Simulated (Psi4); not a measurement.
# OCS (carbonyl sulfide): M06-L/def2-TZVP

What is the vertical singlet–triplet gap of OCS (carbonyl sulfide) at M06-L/def2-TZVP? 

The results are computed with Psi4 1.11.

4 further runs of the same task are left out: 1 that didn't finish, 3 set aside as unsound or not needed.

**Measured values to compare with.**

From NIST CCCBDB, for the gas: dipole moment 0.71 D.

The runs below are set against these values where they give the same quantity.

### Step 1. The structure to begin with

The species is OCS (3 atoms), meant as a singlet with charge 0. As SMILES, `O=C=S`. The shape is that of a PBE0-D4/def2-TZVP optimisation.

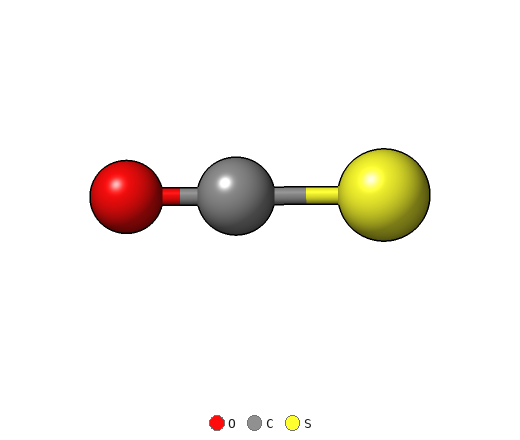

The structure, seen from a chosen angle (oxygen red, carbon grey, sulfur yellow).

### Step 2. Energy and forces at M06-L/def2-TZVP

The input, cos.xyz:

```xyz
3
COS
O      0.921990     0.684410     0.582150
C      0.096740     0.071800     0.061080
S     -1.018720    -0.756210    -0.643230
```

The input, job.py:

```python
import psi4

psi4.set_memory('2200 MB')
psi4.set_num_threads(1)
psi4.set_output_file('cos.out', False)

with open('cos.xyz') as f:
    atoms = ''.join(f.readlines()[2:])
geom = psi4.geometry('0 1\n' + atoms + 'symmetry c1')

psi4.set_options({
    'basis': 'def2-TZVP',
    'reference': 'rks',
    'puream': True,
    'e_convergence': 1e-09,
    'd_convergence': 1e-08,
    'scf_type': 'pk',
    'dft_radial_points': 99,
    'dft_spherical_points': 590,
})

energy_value = psi4.gradient("M06-L")
print('gradient / Eh bohr^-1')
print(energy_value.np.round(6))
```

Command:

```sh
$ python job.py
```

cos.out:

```text
[...]
  Running in c1 symmetry.
[...]
  Nuclear repulsion =   79.654995893813847
[...]
  Multiplicity = 1
[...]
  Nalpha       = 15
  Nbeta        = 15
[...]
    Number of basis functions: 99
[...]
   @RKS iter   1:  -511.40136649679363   -1.29046e-01   7.04029e-03 DIIS/ADIIS
[...]
   @RKS iter  12:  -511.59043133955726   -4.09273e-12   1.79066e-09 DIIS
[...]
    Orbital Energies [Eh]
    ---------------------
    Doubly Occupied:
       1A    -88.554995     2A    -19.045404     3A    -10.195578
       4A     -7.918160     5A     -5.829536     6A     -5.822212
       7A     -5.822212     8A     -1.108073     9A     -0.780027
      10A     -0.513286    11A     -0.442528    12A     -0.442528
      13A     -0.435812    14A     -0.280184    15A     -0.280184
[...]
  @RKS Final Energy:  -511.59043133955726
   => Energetics <=
    Nuclear Repulsion Energy =             79.6549958938138474
    One-Electron Energy =                -862.3060524740108121
    Two-Electron Energy =                 310.7581476102840270
    DFT Exchange-Correlation Energy =     -39.6975223696443251
    Empirical Dispersion Energy =           0.0000000000000000
    VV10 Nonlocal Energy =                  0.0000000000000000
    Total Energy =                       -511.5904313395572558
[...]
 Multipole Moments:
 ------------------------------------------------------------------------------------
     Multipole            Electronic (a.u.)      Nuclear  (a.u.)        Total (a.u.)
 ------------------------------------------------------------------------------------
 L = 1.  Multiply by 2.5417464519 to convert [e a0] to [Debye]
 Dipole X            :         -0.0000011            0.0000003           -0.0000009
 Dipole Y            :          0.0000003           -0.0000001            0.0000003
 Dipole Z            :         -0.2199266           -0.0192484           -0.2391751
 Magnitude           :                                                    0.2391751
[...]
  -Total Gradient:
     Atom            X                  Y                   Z
    ------   -----------------  -----------------  -----------------
       1        0.000001217005    -0.000000362204    -0.009194243820
       2       -0.000002146076     0.000000638714     0.010817516438
       3        0.000000918929    -0.000000273491    -0.001692140335
[...]
```

Standard output:

```text
gradient / Eh bohr^-1
[[ 1.0000e-06 -0.0000e+00 -9.1940e-03]
 [-2.0000e-06  1.0000e-06  1.0818e-02]
 [ 1.0000e-06 -0.0000e+00 -1.6920e-03]]
```

Run time: 26 s. Hardware: 1 thread of AMD EPYC 7B13 (Zen 3), shared host; peak memory 0.91 GiB.

### Step 3. The triplet, same level

cos.xyz is that of step 2.

The input, run_ase.py:

```python
import numpy as np
from ase.calculators.psi4 import Psi4
from ase.io import read

a = read('cos.xyz')
calc = Psi4(atoms=a, method='m06-l', basis='def2-TZVP', memory='2200MB', num_threads=1, charge=0, multiplicity=3, label='calc', reference='uks')
calc.psi4.set_options({'puream': True, 'e_convergence': 1e-09, 'd_convergence': 1e-08, 'scf_type': 'pk', 'dft_radial_points': 99, 'dft_spherical_points': 590, 'maxiter': 100})
a.calc = calc

forces = a.get_forces()
print(f'energy: {a.get_potential_energy():.6f} eV')
print('forces / eV A^-1')
print(np.round(forces, 5))
```

Command:

```sh
$ python run_ase.py
```

calc.dat:

```text
[...]
  Running in c1 symmetry.
[...]
  Nuclear repulsion =   79.654995893813847
[...]
  Multiplicity = 3
[...]
  Nalpha       = 16
  Nbeta        = 14
[...]
    Number of basis functions: 99
[...]
   @UKS iter   1:  -511.16817390555104    1.04147e-01   7.43762e-03 DIIS/ADIIS
[...]
   @UKS iter  13:  -511.39742435381606   -2.15437e-11   6.91065e-09 DIIS
[...]
   @S^2 Observed:                2.008654463E+00
[...]
    Orbital Energies [Eh]
    ---------------------
    Alpha Occupied:
       1A    -88.605464     2A    -19.027326     3A    -10.122723
       4A     -7.961695     5A     -5.877167     6A     -5.870896
       7A     -5.863426     8A     -1.094372     9A     -0.809907
      10A     -0.514560    11A     -0.451117    12A     -0.445841
      13A     -0.428214    14A     -0.327700    15A     -0.301484
      16A     -0.080196
    Alpha Virtual:
      17A     -0.048559    18A      0.017863    19A      0.105908
      20A      0.171877    21A      0.241868    22A      0.245117
      23A      0.254203    24A      0.256026    25A      0.280623
[...]
  @UKS Final Energy:  -511.39742435381606
   => Energetics <=
    Nuclear Repulsion Energy =             79.6549958938138474
    One-Electron Energy =                -861.9669354138045492
    Two-Electron Energy =                 310.6455951878459132
    DFT Exchange-Correlation Energy =     -39.7310800216712749
    Empirical Dispersion Energy =           0.0000000000000000
    VV10 Nonlocal Energy =                  0.0000000000000000
    Total Energy =                       -511.3974243538160636
[...]
 Multipole Moments:
 ------------------------------------------------------------------------------------
     Multipole            Electronic (a.u.)      Nuclear  (a.u.)        Total (a.u.)
 ------------------------------------------------------------------------------------
 L = 1.  Multiply by 2.5417464519 to convert [e a0] to [Debye]
 Dipole X            :         -0.3940339           -0.0137852           -0.4078190
 Dipole Y            :         -0.2924931           -0.0102329           -0.3027260
 Dipole Z            :         -0.2487960           -0.0087041           -0.2575001
 Magnitude           :                                                    0.5694433
[...]
  -Total Gradient:
     Atom            X                  Y                   Z
    ------   -----------------  -----------------  -----------------
       1       -0.081241862000    -0.060311851155    -0.051296933937
       2        0.036972393025     0.027452953040     0.023344939202
       3        0.044311050710     0.032889755252     0.027978249452
[...]
```

Standard output:

```text
energy: -13915.832726 eV
forces / eV A^-1
[[ 4.17762  3.10136  2.63779]
 [-1.9012  -1.41169 -1.20045]
 [-2.27857 -1.69126 -1.4387 ]]
```

Run time: 41 s. Hardware: 1 thread of AMD EPYC 7B13 (Zen 3), shared host; peak memory 0.91 GiB.

### Step 4. Summary of results

Level: M06-L/def2-TZVP.

| quantity | value |
| --- | --- |
| singlet: total energy | -511.59043 Eh |
| singlet: dipole moment | 0.61 D |
| singlet: HOMO energy | -7.62 eV |
| singlet: LUMO energy | -1.45 eV |
| singlet: HOMO–LUMO gap | 6.17 eV |
| singlet: largest force on an atom | 0.556 eV/Å |
| triplet: total energy | -511.39742 Eh |
| triplet: dipole moment | 1.45 D |
| triplet: HOMO energy (highest over α and β) | -2.18 eV |
| triplet: ⟨S²⟩ | 2.009 |
| triplet: largest force on an atom | 5.833 eV/Å |
| vertical energy of the triplet above the singlet | 5.252 eV |

**Reading.** At this shape the triplet lies 5.25 eV (121 kcal/mol) above the singlet. The largest force (singlet) is 0.56 eV/Å: the shape isn't a stationary point for this species at this level. At M06-L/def2-TZVP: Experiment gives 0.71 D for the dipole moment (NIST CCCBDB), so the computed value is 0.10 D (14 %) too low.
